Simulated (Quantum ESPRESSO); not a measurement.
# The band structure of SnO₂

Cassiterite (SnO₂) (space group P4₂/mnm, No. 136); a = 4.738 Å and c = 3.187 Å. These bands were calculated in Quantum ESPRESSO with the PBE functional (a plane-wave cutoff of 1143 eV). Dots are the computed points. Zero is the top of the valence band.

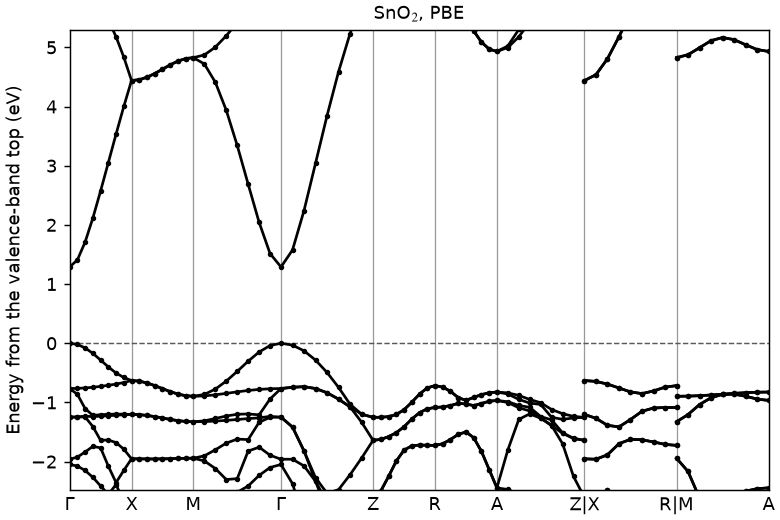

Both band edges lie at Γ on this path. The smallest gap on the path, 1.29 eV, is a vertical one to within 0.01 eV. PBE as a rule gives too small a gap, so the measured one is probably larger. No spin–orbit coupling is included, which for Sn changes the bands noticeably.

Wall times in the study that this comes from, which may hold more runs than are used here (Quantum ESPRESSO's pw.x, PBE, SnO2, 6 atoms, cutoff 84 Ry), all on 8 MPI ranks of Arm Neoverse V2, shared host:

| run | k-mesh | wall time |
| --- | --- | --- |
| SCF | 4×4×6 | 20 s |
| bands at fixed density | – | 9.8 s |

Each time is that of one step. Some steps read the files of earlier runs, which need not all be listed here.

[This study's Quantum ESPRESSO runs used version 7.5.]
